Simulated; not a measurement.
## NF3: single-point calculation

- system: NF3 (molecule in a box, 4 atoms in the cell)
- method: DFT PBE+D3(BJ), scalar-relativistic, plane waves, PAW, no spin polarisation

The structure derives from an entry of the Crystallography Open Database. It belongs to a series of runs on one base structure; here: the molecular layer at its places in the relaxed adsorbed structure. Figures and captions count atoms from 1; the log counts them from 0 in places.

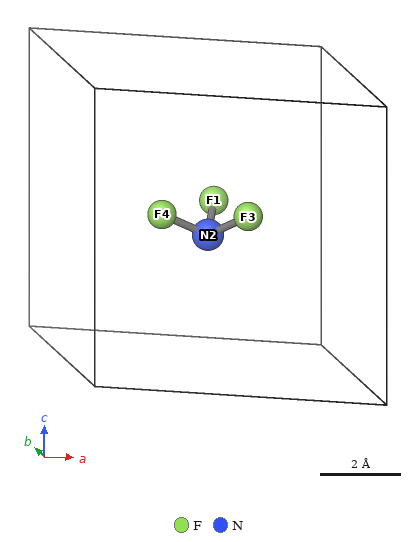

Figure 1. The structure as given in the input (ball-and-stick view of the cell of the calculation, with the vacuum cut short, seen slightly off an axis; atoms are numbered from 1 in the order of the input).

Input
```yaml
crystal:
  lattice:
    - [7.6671877233, 0.0, 0.0]
    - [-3.8335938617, 6.639979344, 0.0]
    - [0.0, 0.0, 25.4856453509]
  atoms:
    - { symbol: F, position: [0.5616013533, 0.6854761172, 0.6888642229] }
    - { symbol: "N", position: [0.5, 0.5, 0.6645060608] }
    - { symbol: F, position: [0.6238747639, 0.4383986467, 0.6888642229] }
    - { symbol: F, position: [0.3145238828, 0.3761252361, 0.6888642229] }
basis:
  ecutwfc: 420
kpoints:
  mp_grid: { grid: [3, 3, 1] }
hamiltonian:
  xc: pbe
  dispersion: d3bj
scf:
  occupations: { method: gaussian, width: 0.05 }
output:
  forces: true
  eigenvalues: true
  write_density: true
  volumetric_format: npy
efield:
  axis: 3
  dipole_correction: true
  ramp_width: 0.04
```

Hardware: 4 threads of Intel Xeon @ 2.50GHz (Skylake/Cascade Lake), 192 GiB of memory available, shared host.

Launch command:
```bash
dft run input.yaml --threads 4 --pin off --max-ram 10240MiB --backend cpu --events-out ev --progress --plain --runs-dir out
```

The program's output
```
Engine: dft, x86_64-unknown-linux-gnu
Pseudopotentials: kind: paw
Pseudopotential: F, paw, valence charge 7, recommended cutoff 420 eV (normal), F.paw
Pseudopotential: N, paw, valence charge 5, recommended cutoff 420 eV (normal), N.paw
Functional definition: PBE
  parameter kappa = 0.804
  parameter beta = 0.06672455060314922
  exchange = pbe_x(kappa = kappa, mu = beta*pi^2/3)
  correlation = pbe_c(beta = beta)
Crystal: 4 atoms, lattice volume = 1297.473 Å³
Basis set: ecut = 420 eV, 25375 PW (Γ), exchange–correlation on 108×108×360 points (8 copies of the dense FFT grid, shifted against one another)
Bands: 17, of which v1, the nominal top of the filled ones, is band 13 counted from 1 (12 counted from 0)
Symmetry: 3 space group operations
Space group: P3 (ITA 143), of the structure as read, at distance tolerance 1.1e-4 Å
k-points: 3 of 9 (time reversal used)
Non-local potential: F, projectors of the file, l = 0: 2, l = 1: 2, l = 2: 1
Non-local potential: N, projectors of the file, l = 0: 2, l = 1: 2, l = 2: 1
PAW form: soft (Blöchl's): semilocal exchange-correlation on the pseudo side does not see the compensation charge
PAW one-centre angular grid: F, 110 points (default); XC on 64 Gauss nodes
PAW one-centre angular grid: N, 110 points (default); XC on 64 Gauss nodes
Initial density: superposition of atomic densities (neutral atoms: chi_scale 0, normalization atom), corrected by the library's trained network
Initial wavefunctions: pseudopotential atomic-orbital guess
Functional: x = pbe(κ = 0.804, μ = 0.2195149727645171), c = pbe(β = 0.06672455060314922)
SCF iter   1: F=—  HF=-2802.766334 eV  |F-HF|=—  |Δ(HF+E_count)|=         —  Δρ=1.38e-3  dr2=1.32e-2  ethr=1.77e-3  p=-0.075 e·Å  D=-1.04e-2 V/Å  ΔV_dip=0.27 eV  dr2_dipole=2.59e-5  V_vac-E_F(+/−)=5.45/5.18 eV  ⟨swp⟩=5.0  Hψ=276  notcnv=0
efield: sawtooth ramp at fractional position 0.1567 (placed from the atoms, in the widest stretch of the axis that holds none; the zero of the levels goes with the place), width 0.0400; the density the first Hamiltonian is built on has a dipole p = -0.075 e·Å; the dipole correction subtracts the counter field D = -1.04e-2 V/Å, which shifts the + side's vacuum level by +0.27 eV against the − side's; the planar-averaged density in the ramp window peaks in size at 2.5e-7 e/Å³
preconditioner: auto → Resta (q_TF=auto, 1.422 Å⁻¹)  ε∞=1.2  [insulator: Δε(μ)=6.879 eV  Ē_g=11.664 eV  σ=0.050 eV  W_gap=1.00  n_scr=64 (ndim 8)  ℏωp=4.6 eV  f_vac=0.926  D(μ)=0.00/eV (n_scr^D=0)  ε∞_Penn≈1.2  vacuum switching on, ρ_ref=9.9e-3 e/Å³]
SCF iter   2: F=—  HF=-2802.771030 eV  |F-HF|=—  |Δ(HF+E_count)|=   4.70e-3  Δρ=7.19e-4  dr2=3.57e-3  ethr=5.07e-5  p=-0.065 e·Å  D=-9.03e-3 V/Å  ΔV_dip=0.23 eV  dr2_dipole=4.56e-5  V_vac-E_F(+/−)=5.51/5.28 eV  ⟨swp⟩=3.0  Hψ=117  notcnv=0
SCF iter   3: F=—  HF=-2802.774024 eV  |F-HF|=—  |Δ(HF+E_count)|=   2.99e-3  Δρ=4.29e-4  dr2=1.77e-3  ethr=1.37e-5  p=-0.052 e·Å  D=-7.19e-3 V/Å  ΔV_dip=0.18 eV  dr2_dipole=7.69e-8  V_vac-E_F(+/−)=5.46/5.28 eV  ⟨swp⟩=2.3  Hψ=94  notcnv=0
SCF iter   4: F=—  HF=-2802.774982 eV  |F-HF|=—  |Δ(HF+E_count)|=   9.58e-4  Δρ=7.51e-5  dr2=3.26e-5  ethr=6.83e-6  p=-0.048 e·Å  D=-6.72e-3 V/Å  ΔV_dip=0.17 eV  dr2_dipole=1.18e-6  V_vac-E_F(+/−)=5.47/5.30 eV  ⟨swp⟩=3.3  Hψ=94  notcnv=0
SCF iter   5: F=—  HF=-2802.775211 eV  |F-HF|=—  |Δ(HF+E_count)|=   2.29e-4  Δρ=1.68e-5  dr2=1.70e-6  ethr=1.26e-7  p=-0.045 e·Å  D=-6.31e-3 V/Å  ΔV_dip=0.16 eV  dr2_dipole=6.03e-8  V_vac-E_F(+/−)=5.46/5.30 eV  ⟨swp⟩=2.0  Hψ=90  notcnv=0
SCF iter   6: F=-2802.775236 eV  HF=-2802.775236 eV  |F-HF|=1.70e-7  |Δ(HF+E_count)|=   2.47e-5  Δρ=2.34e-6  dr2=3.04e-8  ethr=3.85e-10  p=-0.044 e·Å  D=-6.20e-3 V/Å  ΔV_dip=0.16 eV  dr2_dipole=4.24e-10  V_vac-E_F(+/−)=5.46/5.30 eV  ⟨swp⟩=9.0  Hψ=312  notcnv=0
SCF 1 converged in 6 iterations: F = -2802.775236 eV  dr2 = 3.04e-8
  greatest PAW one-centre occupation: 0.938 electrons in one spin orbital (limit 2), on the F atom at site 3 (counted from 0), in its partial waves of l = 0
SCF converged after 6 iterations
Free energy (F): -2802.775236 eV
Harris-Foulkes:  -2802.775236 eV  (|F-HF|=1.70e-7)
Internal energy: -2802.775236 eV  (E = F + TS)
E sigma→0 (E₀):  -2802.775236 eV
Fermi energy:    -5.087778 eV
Dipole field:    D = -0.006186 V/Å  (p = -0.044359 e·Å, saw-weighted, corrected)
Work function:   Φ+ = 5.4624 eV   Φ− = 5.3047 eV
Levels:          The Fermi level and band energies are counted from a zero that moves with the ramp; work functions are not
--- Per-component energies (eV) ---
  E_band       = -446.730036
  E_kinetic    = 735.228001
  E_local      = -8719.361848  (includes V_loc(G=0)·N_el)
  E_nonlocal   = 265.705976
  E_hartree    = 3930.306963
  E_xc         = -294.405391
  E_vxc        = -376.476900  (∫ρ·V_xc dr)
  E_paw        = -724.695953  (= ΣΔE_a)
  E_vpaw       = -212.479879  (= ΣTr[D̂ρ^β])
  E_aug_tail   = 0.006153  (compensation charges beyond the density's cutoff)
  E_efield     = 0.000137  (sawtooth field / dipole correction)
  E_vefield    = 0.030998  (∫n·V_field dr)
  E_ewald      = 2004.473420
  E_disp       = -0.032694  (pairwise vdW)
  E_smearing   = -0.000000  (= −TS)
  E_closure    = -0.000000  (closes the sum)
  Σ components = -2802.775236   (vs F -2802.775236, Δ=0.00e0)
--- Forces (eV/Å), atoms counted from 1 ---
  atom   1  F      0.00629357    -0.03233614    -0.00032649
  atom   2  N      0.00000000     0.00000000     0.00111369
  atom   3  F     -0.03115070     0.01071768    -0.00032649
  atom   4  F      0.02485714     0.02161846    -0.00032649
  max |Σ_I F_I| component: 1.34e-4 eV/Å
--- Band table (eV) ---
  k-point 0: bands = ["-34.0477", "-30.9289", "-30.9289", "-20.5159", "-15.4393", "-15.4393", "-13.7646", "-11.4948", "-11.4948", "-10.4135", "-10.4135", "-10.0007", "-8.4808", "-1.6963", "-1.3869", "-1.3869", "-0.3666"]
  k-point 1: bands = ["-34.0477", "-30.9289", "-30.9289", "-20.5157", "-15.4396", "-15.4391", "-13.7642", "-11.4953", "-11.4945", "-10.4159", "-10.4140", "-10.0012", "-8.4801", "-1.6510", "-1.4235", "-1.3868", "0.0261"]
  k-point 2: bands = ["-34.0477", "-30.9289", "-30.9289", "-20.5156", "-15.4397", "-15.4390", "-13.7639", "-11.4955", "-11.4944", "-10.4162", "-10.4151", "-10.0015", "-8.4798", "-1.6252", "-1.4403", "-1.3905", "0.7482"]
```

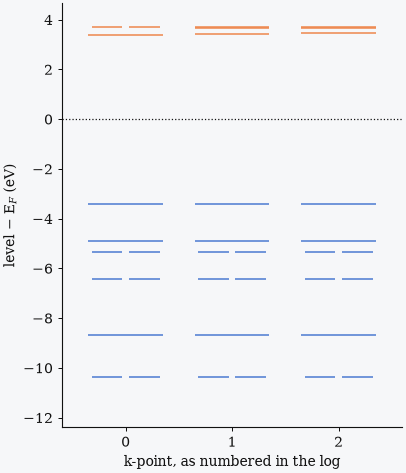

Figure 2. Kohn–Sham levels near the Fermi level (dotted) at the few k-points that the log prints; levels within 0.02 eV of each other stand side by side. Among these points the highest filled and lowest empty levels are 6.78 eV apart, which is the gap on the mesh.

Results in brief

```tsv
quantity	value
outcome	converged
electrons treated	26
free energy	−2802.7752 eV
Fermi energy	−5.088 eV
gap on the k-point mesh	6.78 eV
largest force (length of the vector)	0.033 eV/Å
wall time	4.6 s (CPU time 15 s)
peak memory	1.1 GiB
```
